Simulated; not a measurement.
Run report: LuAg4, single-point calculation (part 1 of 2)

LuAg4 (slab, 10 atoms in the cell), computed with DFT, r2SCAN, plane waves, PAW, no spin polarisation.

The structure derives from an entry of the Crystallography Open Database. Figures and captions count atoms from 1; the log counts them from 0 in places.

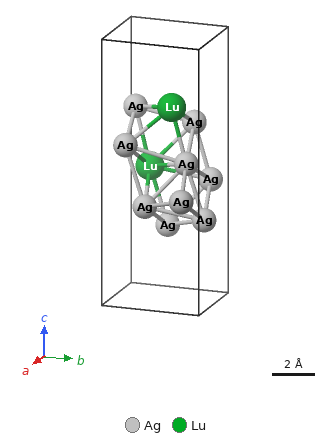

Figure 1. The structure (ball-and-stick view of the cell of the calculation, with the vacuum cut short, seen slightly off an axis).

The input
```yaml
crystal:
  lattice:
    - [5.222850719, 0.0, 0.0]
    - [0.8458605468, 5.1539004228, 0.0]
    - [0.0, 0.0, 23.4386185353]
  atoms:
    - { symbol: Ag, position: [0.2611846107, 0.45539138, 0.3626493595] }
    - { symbol: Ag, position: [0.5129311588, 0.9058994796, 0.3940889314] }
    - { symbol: Ag, position: [0.7658300179, 0.3728616971, 0.4236694025] }
    - { symbol: Ag, position: [0.017576566, 0.8233697967, 0.4551089743] }
    - { symbol: Lu, position: [0.2787611767, 0.2787611767, 0.4850363248] }
    - { symbol: Ag, position: [0.5479280769, 0.7327766624, 0.5115011258] }
    - { symbol: Ag, position: [0.7863414363, 0.1806139345, 0.5511818203] }
    - { symbol: Ag, position: [0.0570548462, 0.6677120568, 0.5752752789] }
    - { symbol: Ag, position: [0.2809869669, 0.1310620673, 0.6087689867] }
    - { symbol: Lu, position: [0.5662322288, 0.5885570915, 0.6292842902] }
kpoints:
  mp_grid: { grid: [6, 6, 1] }
hamiltonian:
  xc: r2scan
scf:
  occupations: { method: gaussian, width: 0.1 }
  mixing: { preconditioner: kerker }
  algorithm: density_mixing
output:
  forces: true
  eigenvalues: true
efield:
  axis: 3
  dipole_correction: true
  ramp_width: 0.04
```

Command:
```bash
dft run input.yaml --threads 4 --pin off --max-ram 10240MiB --backend cpu --events-out ev --progress --plain --runs-dir out
```

The program's output
```
Engine: dft, aarch64-unknown-linux-gnu
Pseudopotentials: kind: paw
Pseudopotential: Ag, paw, valence charge 19, recommended cutoff 500 eV (meta_gga), Ag.paw
Pseudopotential: Lu, paw, valence charge 25, recommended cutoff 500 eV (meta_gga), Lu.paw
Functional definition: r2SCAN
  parameter k0 = 0.174
  parameter k1 = 0.065
  parameter a1 = 4.9479
  exchange = r2scan_x(k0 = k0, k1 = k1, a1 = a1)
  correlation = r2scan_c
Crystal: 10 atoms, lattice volume = 630.922 Å³
Basis set: ecut = 500 eV, 16059 PW (Γ), exchange–correlation on 160×160×720 points (64 copies of the dense FFT grid, shifted against one another)
Bands: 122, of which v1, the nominal top of the filled ones, is band 101 counted from 1 (100 counted from 0)
Symmetry: 1 space group operations
Space group: P1 (ITA 1), of the structure as read, at distance tolerance 8.6e-5 Å
k-points: 20 of 36 (time reversal used)
Non-local potential: Ag, projectors of the file, l = 0: 3, l = 1: 2, l = 2: 2, l = 3: 1
Non-local potential: Lu, projectors of the file, l = 0: 3, l = 1: 2, l = 2: 2, l = 3: 3
PAW form: soft (Blöchl's): semilocal exchange-correlation on the pseudo side does not see the compensation charge
PAW frozen core: Ag, regenerated for the run's functional (the file was generated under x = pbe(κ = 0.804, μ = 0.2195149727645171), c = pbe(β = 0.06672455060314922))
PAW frozen core: Lu, regenerated for the run's functional (the file was generated under x = pbe(κ = 0.804, μ = 0.2195149727645171), c = pbe(β = 0.06672455060314922))
PAW one-centre angular grid: Ag, 590 points (default); XC on 160 Gauss nodes
PAW one-centre angular grid: Lu, 974 points (default); XC on 160 Gauss nodes
Initial density: superposition of atomic densities (neutral atoms: chi_scale 0, normalization atom), corrected by the library's trained network
Initial wavefunctions: pseudopotential atomic-orbital guess
Functional: x = r2scan, c = r2scan; τ floored in thin density (d = 2e-4 eV/Å³)
SCF iter   1: F=—  HF=-90316.383946 eV  |F-HF|=—  |Δ(HF+E_count)|=         —  Δρ=5.62e-3  dr2=2.28e-1  dr2_τ=2.79e-2  ethr=1.77e-3  p=0.167 e·Å  D=4.79e-2 V/Å  ΔV_dip=-1.12 eV  dr2_dipole=6.09e-3  V_vac-E_F(+/−)=2.78/3.90 eV  ⟨swp⟩=7.1  Hψ=10214  notcnv=0  defer=42
efield: sawtooth ramp at fractional position 0.9760 (placed from the atoms, in the widest stretch of the axis that holds none; the zero of the levels goes with the place), width 0.0400; the density the first Hamiltonian is built on has a dipole p = 0.167 e·Å; the dipole correction subtracts the counter field D = 4.79e-2 V/Å, which shifts the + side's vacuum level by -1.12 eV against the − side's; the planar-averaged density in the ramp window peaks in size at 1.1e-5 e/Å³
SCF iter   2: F=—  HF=-90316.375436 eV  |F-HF|=—  |Δ(HF+E_count)|=   8.51e-3  Δρ=3.06e-3  dr2=6.32e-2  dr2_τ=8.37e-3  ethr=1.13e-4  p=0.167 e·Å  D=4.80e-2 V/Å  ΔV_dip=-1.12 eV  dr2_dipole=5.18e-3  V_vac-E_F(+/−)=2.76/3.88 eV  ⟨swp⟩=2.0  Hψ=4839  notcnv=0  defer=261  κ⁻¹=1.0e0(r=1)
SCF iter   3: F=—  HF=-90316.367429 eV  |F-HF|=—  |Δ(HF+E_count)|=   8.01e-3  Δρ=1.70e-3  dr2=3.05e-2  dr2_τ=1.46e-3  ethr=3.13e-5  p=0.167 e·Å  D=4.80e-2 V/Å  ΔV_dip=-1.13 eV  dr2_dipole=7.48e-3  V_vac-E_F(+/−)=2.75/3.88 eV  ⟨swp⟩=2.0  Hψ=4561  notcnv=0  defer=261  κ⁻¹=1.3e-1(r=2)
SCF iter   4: F=—  HF=-90316.364234 eV  |F-HF|=—  |Δ(HF+E_count)|=   3.19e-3  Δρ=7.99e-4  dr2=1.49e-2  dr2_τ=4.46e-4  ethr=1.51e-5  p=0.168 e·Å  D=4.81e-2 V/Å  ΔV_dip=-1.13 eV  dr2_dipole=5.84e-3  V_vac-E_F(+/−)=2.75/3.87 eV  ⟨swp⟩=2.0  Hψ=4085  notcnv=0  defer=261  κ⁻¹=2.9e-2(r=3)
SCF iter   5: F=—  HF=-90316.363980 eV  |F-HF|=—  |Δ(HF+E_count)|=   2.54e-4  Δρ=3.87e-4  dr2=7.38e-3  dr2_τ=1.07e-4  ethr=7.37e-6  p=0.168 e·Å  D=4.82e-2 V/Å  ΔV_dip=-1.13 eV  dr2_dipole=4.60e-3  V_vac-E_F(+/−)=2.74/3.87 eV  ⟨swp⟩=2.0  Hψ=4534  notcnv=0  defer=261  κ⁻¹=4.6e-3(r=4)
SCF iter   6: F=—  HF=-90316.364124 eV  |F-HF|=—  |Δ(HF+E_count)|=   1.44e-4  Δρ=2.99e-4  dr2=3.36e-3  dr2_τ=7.32e-5  ethr=3.65e-6  p=0.169 e·Å  D=4.84e-2 V/Å  ΔV_dip=-1.13 eV  dr2_dipole=2.56e-3  V_vac-E_F(+/−)=2.74/3.87 eV  ⟨swp⟩=2.0  Hψ=3759  notcnv=0  defer=261  κ⁻¹=1.7e-3(r=5)
SCF iter   7: F=—  HF=-90316.363679 eV  |F-HF|=—  |Δ(HF+E_count)|=   4.46e-4  Δρ=3.12e-4  dr2=1.32e-3  dr2_τ=5.38e-5  ethr=1.66e-6  p=0.170 e·Å  D=4.86e-2 V/Å  ΔV_dip=-1.14 eV  dr2_dipole=8.25e-4  V_vac-E_F(+/−)=2.74/3.88 eV  ⟨swp⟩=2.0  Hψ=3821  notcnv=0  defer=261  κ⁻¹=1.1e-3(r=6)
SCF iter   8: F=—  HF=-90316.363916 eV  |F-HF|=—  |Δ(HF+E_count)|=   2.37e-4  Δρ=2.63e-4  dr2=9.19e-4  dr2_τ=4.61e-5  ethr=6.52e-7  p=0.170 e·Å  D=4.88e-2 V/Å  ΔV_dip=-1.14 eV  dr2_dipole=7.51e-4  V_vac-E_F(+/−)=2.73/3.88 eV  ⟨swp⟩=2.2  Hψ=4204  notcnv=0  defer=261  κ⁻¹=6.5e-4(r=7)
SCF iter   9: F=—  HF=-90316.363875 eV  |F-HF|=—  |Δ(HF+E_count)|=   4.08e-5  Δρ=1.94e-4  dr2=5.52e-4  dr2_τ=9.12e-6  ethr=4.55e-7  p=0.171 e·Å  D=4.91e-2 V/Å  ΔV_dip=-1.15 eV  dr2_dipole=4.65e-4  V_vac-E_F(+/−)=2.73/3.88 eV  ⟨swp⟩=2.0  Hψ=4050  notcnv=0  defer=261  κ⁻¹=7.6e-5(r=8)
SCF iter  10: F=—  HF=-90316.363838 eV  |F-HF|=—  |Δ(HF+E_count)|=   3.64e-5  Δρ=1.22e-4  dr2=4.15e-4  dr2_τ=4.45e-6  ethr=2.73e-7  p=0.172 e·Å  D=4.94e-2 V/Å  ΔV_dip=-1.16 eV  dr2_dipole=3.69e-4  V_vac-E_F(+/−)=2.73/3.88 eV  ⟨swp⟩=2.0  Hψ=4535  notcnv=0  defer=259  κ⁻¹=2.1e-4(r=8)
SCF iter  11: F=—  HF=-90316.363770 eV  |F-HF|=—  |Δ(HF+E_count)|=   6.82e-5  Δρ=9.11e-5  dr2=3.24e-4  dr2_τ=1.92e-6  ethr=2.05e-7  p=0.173 e·Å  D=4.96e-2 V/Å  ΔV_dip=-1.16 eV  dr2_dipole=3.79e-4  V_vac-E_F(+/−)=2.72/3.89 eV  ⟨swp⟩=2.1  Hψ=4033  notcnv=0  defer=259  κ⁻¹=3.0e-4(r=8)
SCF iter  12: F=—  HF=-90316.363740 eV  |F-HF|=—  |Δ(HF+E_count)|=   2.99e-5  Δρ=8.18e-5  dr2=3.16e-4  dr2_τ=1.01e-6  ethr=1.60e-7  p=0.173 e·Å  D=4.96e-2 V/Å  ΔV_dip=-1.16 eV  dr2_dipole=3.29e-4  V_vac-E_F(+/−)=2.72/3.89 eV  ⟨swp⟩=1.9  Hψ=2241  notcnv=0  defer=259  κ⁻¹=3.7e-4(r=8)
SCF iter  13: F=—  HF=-90316.364011 eV  |F-HF|=—  |Δ(HF+E_count)|=   2.70e-4  Δρ=8.63e-5  dr2=2.27e-4  dr2_τ=3.61e-6  ethr=1.57e-7  p=0.172 e·Å  D=4.94e-2 V/Å  ΔV_dip=-1.16 eV  dr2_dipole=2.65e-4  V_vac-E_F(+/−)=2.73/3.88 eV  ⟨swp⟩=3.0  Hψ=4104  notcnv=0  defer=259  κ⁻¹=1.0e-4(r=8)
SCF iter  14: F=—  HF=-90316.364550 eV  |F-HF|=—  |Δ(HF+E_count)|=   5.40e-4  Δρ=1.25e-4  dr2=2.16e-4  dr2_τ=9.01e-6  ethr=1.13e-7  p=0.168 e·Å  D=4.81e-2 V/Å  ΔV_dip=-1.13 eV  dr2_dipole=1.48e-4  V_vac-E_F(+/−)=2.74/3.87 eV  ⟨swp⟩=3.0  Hψ=4123  notcnv=0  defer=259  κ⁻¹=1.1e-4(r=8)
SCF iter  15: F=—  HF=-90316.364527 eV  |F-HF|=—  |Δ(HF+E_count)|=   2.30e-5  Δρ=6.96e-5  dr2=1.79e-4  dr2_τ=1.34e-6  ethr=1.07e-7  p=0.166 e·Å  D=4.76e-2 V/Å  ΔV_dip=-1.12 eV  dr2_dipole=1.01e-4  V_vac-E_F(+/−)=2.75/3.86 eV  ⟨swp⟩=2.0  Hψ=4026  notcnv=0  defer=259  κ⁻¹=3.2e-3(r=8)
SCF iter  16: F=—  HF=-90316.364626 eV  |F-HF|=—  |Δ(HF+E_count)|=   9.87e-5  Δρ=5.97e-5  dr2=1.50e-4  dr2_τ=1.43e-6  ethr=8.84e-8  p=0.162 e·Å  D=4.64e-2 V/Å  ΔV_dip=-1.09 eV  dr2_dipole=6.72e-5  V_vac-E_F(+/−)=2.76/3.85 eV  ⟨swp⟩=3.0  Hψ=3450  notcnv=0  defer=259  κ⁻¹=2.0e-3(r=8)
SCF iter  17: F=—  HF=-90316.364718 eV  |F-HF|=—  |Δ(HF+E_count)|=   9.19e-5  Δρ=1.07e-4  dr2=1.45e-4  dr2_τ=3.65e-6  ethr=7.40e-8  p=0.154 e·Å  D=4.42e-2 V/Å  ΔV_dip=-1.04 eV  dr2_dipole=9.88e-6  V_vac-E_F(+/−)=2.79/3.82 eV  ⟨swp⟩=3.0  Hψ=4112  notcnv=0  defer=259  κ⁻¹=2.7e-3(r=8)
SCF iter  18: F=—  HF=-90316.364765 eV  |F-HF|=—  |Δ(HF+E_count)|=   4.72e-5  Δρ=5.14e-5  dr2=6.74e-5  dr2_τ=3.49e-7  ethr=7.16e-8  p=0.151 e·Å  D=4.32e-2 V/Å  ΔV_dip=-1.01 eV  dr2_dipole=5.17e-6  V_vac-E_F(+/−)=2.80/3.81 eV  ⟨swp⟩=2.1  Hψ=4034  notcnv=0  defer=259  κ⁻¹=3.6e-3(r=8)
SCF iter  19: F=—  HF=-90316.364487 eV  |F-HF|=—  |Δ(HF+E_count)|=   2.78e-4  Δρ=4.41e-5  dr2=3.26e-5  dr2_τ=5.25e-7  ethr=3.33e-8  p=0.145 e·Å  D=4.15e-2 V/Å  ΔV_dip=-0.97 eV  dr2_dipole=4.41e-7  V_vac-E_F(+/−)=2.82/3.79 eV  ⟨swp⟩=2.9  Hψ=3673  notcnv=0  defer=259  κ⁻¹=4.7e-3(r=8)
SCF iter  20: F=—  HF=-90316.364541 eV  |F-HF|=—  |Δ(HF+E_count)|=   5.35e-5  Δρ=3.30e-5  dr2=1.26e-5  dr2_τ=4.35e-7  ethr=1.61e-8  p=0.143 e·Å  D=4.11e-2 V/Å  ΔV_dip=-0.96 eV  dr2_dipole=5.77e-9  V_vac-E_F(+/−)=2.82/3.79 eV  ⟨swp⟩=3.0  Hψ=4115  notcnv=0  defer=259  κ⁻¹=3.8e-3(r=8)
SCF iter  21: F=—  HF=-90316.364582 eV  |F-HF|=—  |Δ(HF+E_count)|=   4.13e-5  Δρ=1.62e-5  dr2=4.35e-6  dr2_τ=5.60e-8  ethr=6.24e-9  p=0.142 e·Å  D=4.08e-2 V/Å  ΔV_dip=-0.96 eV  dr2_dipole=3.47e-9  V_vac-E_F(+/−)=2.83/3.78 eV  ⟨swp⟩=2.7  Hψ=4240  notcnv=0  defer=259  κ⁻¹=1.2e-3(r=8)
SCF iter  22: F=—  HF=-90316.364612 eV  |F-HF|=—  |Δ(HF+E_count)|=   2.98e-5  Δρ=1.09e-5  dr2=2.07e-6  dr2_τ=2.68e-8  ethr=2.16e-9  p=0.142 e·Å  D=4.07e-2 V/Å  ΔV_dip=-0.95 eV  dr2_dipole=1.07e-7  V_vac-E_F(+/−)=2.83/3.78 eV  ⟨swp⟩=3.0  Hψ=4116  notcnv=0  defer=259  κ⁻¹=5.1e-4(r=8)
SCF iter  23: F=—  HF=-90316.364629 eV  |F-HF|=—  |Δ(HF+E_count)|=   1.71e-5  Δρ=7.85e-6  dr2=1.34e-6  dr2_τ=4.86e-8  ethr=1.03e-9  p=0.142 e·Å  D=4.07e-2 V/Å  ΔV_dip=-0.95 eV  dr2_dipole=1.34e-7  V_vac-E_F(+/−)=2.83/3.78 eV  ⟨swp⟩=3.0  Hψ=4131  notcnv=0  defer=259  κ⁻¹=1.5e-3(r=8)
SCF iter  24: F=—  HF=-90316.364638 eV  |F-HF|=—  |Δ(HF+E_count)|=   9.34e-6  Δρ=4.99e-6  dr2=8.85e-7  dr2_τ=2.76e-9  ethr=6.64e-10  p=0.142 e·Å  D=4.07e-2 V/Å  ΔV_dip=-0.95 eV  dr2_dipole=1.65e-7  V_vac-E_F(+/−)=2.83/3.78 eV  ⟨swp⟩=2.9  Hψ=3751  notcnv=0  defer=259  κ⁻¹=1.9e-4(r=8)
SCF iter  25: F=—  HF=-90316.364650 eV  |F-HF|=—  |Δ(HF+E_count)|=   1.16e-5  Δρ=7.29e-6  dr2=7.70e-7  dr2_τ=2.97e-8  ethr=4.38e-10  p=0.142 e·Å  D=4.07e-2 V/Å  ΔV_dip=-0.95 eV  dr2_dipole=1.69e-7  V_vac-E_F(+/−)=2.83/3.78 eV  ⟨swp⟩=3.0  Hψ=4125  notcnv=0  defer=259  κ⁻¹=3.5e-4(r=8)
SCF iter  26: F=—  HF=-90316.364653 eV  |F-HF|=—  |Δ(HF+E_count)|=   3.00e-6  Δρ=3.78e-6  dr2=4.07e-7  dr2_τ=4.52e-9  ethr=3.81e-10  p=0.142 e·Å  D=4.07e-2 V/Å  ΔV_dip=-0.95 eV  dr2_dipole=8.65e-8  V_vac-E_F(+/−)=2.83/3.78 eV  ⟨swp⟩=2.4  Hψ=4061  notcnv=0  defer=259  κ⁻¹=1.0e-3(r=8)
SCF iter  27: F=—  HF=-90316.364657 eV  |F-HF|=—  |Δ(HF+E_count)|=   4.14e-6  Δρ=2.85e-6  dr2=1.84e-7  dr2_τ=2.70e-9  ethr=2.01e-10  p=0.142 e·Å  D=4.07e-2 V/Å  ΔV_dip=-0.95 eV  dr2_dipole=4.11e-8  V_vac-E_F(+/−)=2.83/3.78 eV  ⟨swp⟩=3.0  Hψ=3560  notcnv=0  defer=259  κ⁻¹=5.9e-4(r=8)
iter 28 met the thresholds in force, and the SCF goes on: an eigenvalue changes by 19.50 meV, over its tolerance of 10.00 meV (output.eigenvalues, Limitations)
SCF iter  28: F=-90316.364660 eV  HF=-90316.364658 eV  |F-HF|=2.26e-6  |Δ(HF+E_count)|=   7.25e-7  Δρ=2.51e-6  dr2=9.37e-8  dr2_τ=1.65e-9  ethr=4.95e-11  p=0.142 e·Å  D=4.07e-2 V/Å  ΔV_dip=-0.95 eV  dr2_dipole=8.26e-9  V_vac-E_F(+/−)=2.83/3.78 eV  ⟨swp⟩=12.2  Hψ=14238  notcnv=0  κ⁻¹=6.7e-4(r=8)
iter 29 met the thresholds in force, and the SCF goes on: an eigenvalue changes by 21.03 meV, over its tolerance of 10.00 meV (output.eigenvalues, Limitations)
SCF iter  29: F=-90316.364660 eV  HF=-90316.364658 eV  |F-HF|=1.62e-6  |Δ(HF+E_count)|=   6.80e-7  Δρ=1.18e-6  dr2=6.28e-8  dr2_τ=4.41e-10  ethr=4.64e-11  p=0.142 e·Å  D=4.07e-2 V/Å  ΔV_dip=-0.95 eV  dr2_dipole=2.62e-9  V_vac-E_F(+/−)=2.83/3.78 eV  ⟨swp⟩=7.4  Hψ=11324  notcnv=0
Mixer restart at iter 29: flushing history
SCF iter  30: F=-90316.364660 eV  HF=-90316.364660 eV  |F-HF|=1.52e-7  |Δ(HF+E_count)|=   1.70e-6  Δρ=1.53e-6  dr2=1.10e-7  dr2_τ=1.08e-9  ethr=3.11e-11  p=0.142 e·Å  D=4.06e-2 V/Å  ΔV_dip=-0.95 eV  dr2_dipole=2.74e-8  V_vac-E_F(+/−)=2.83/3.78 eV  ⟨swp⟩=3.1  Hψ=4167  notcnv=0  κ⁻¹=1.0e0(r=1)
SCF iter  31: F=-90316.364654 eV  HF=-90316.364660 eV  |F-HF|=6.43e-6  |Δ(HF+E_count)|=   2.34e-7  Δρ=4.29e-6  dr2=4.47e-6  dr2_τ=7.29e-9  ethr=3.11e-11  p=0.141 e·Å  D=4.06e-2 V/Å  ΔV_dip=-0.95 eV  dr2_dipole=2.08e-6  V_vac-E_F(+/−)=2.83/3.78 eV  ⟨swp⟩=2.0  Hψ=4054  notcnv=0  κ⁻¹=1.2e-2(r=2)
SCF iter  32: F=-90316.364660 eV  HF=-90316.364660 eV  |F-HF|=1.79e-7  |Δ(HF+E_count)|=   2.19e-7  Δρ=2.27e-6  dr2=1.39e-7  dr2_τ=2.54e-9  ethr=3.11e-11  p=0.142 e·Å  D=4.06e-2 V/Å  ΔV_dip=-0.95 eV  dr2_dipole=1.28e-8  V_vac-E_F(+/−)=2.83/3.78 eV  ⟨swp⟩=2.0  Hψ=4054  notcnv=0  κ⁻¹=2.9e-3(r=3)
SCF iter  33: F=-90316.364660 eV  HF=-90316.364660 eV  |F-HF|=5.62e-8  |Δ(HF+E_count)|=   2.05e-8  Δρ=1.08e-6  dr2=5.36e-8  dr2_τ=5.46e-10  ethr=3.11e-11  p=0.142 e·Å  D=4.06e-2 V/Å  ΔV_dip=-0.95 eV  dr2_dipole=1.12e-10  V_vac-E_F(+/−)=2.83/3.78 eV  ⟨swp⟩=10.4  Hψ=10960  notcnv=0
SCF 1 converged in 33 iterations: F = -90316.364660 eV  dr2 = 5.36e-8
  greatest PAW one-centre occupation: 1.001 electrons in one spin orbital (limit 2), on the Ag atom at site 0 (counted from 0), in its partial waves of l = 1
```

The run behind this (10 atoms in its input) took 3.8 min of wall time on 4 threads of Arm Neoverse V2, with a peak memory of 3.5 GiB. The host was shared, and the program was a development build.
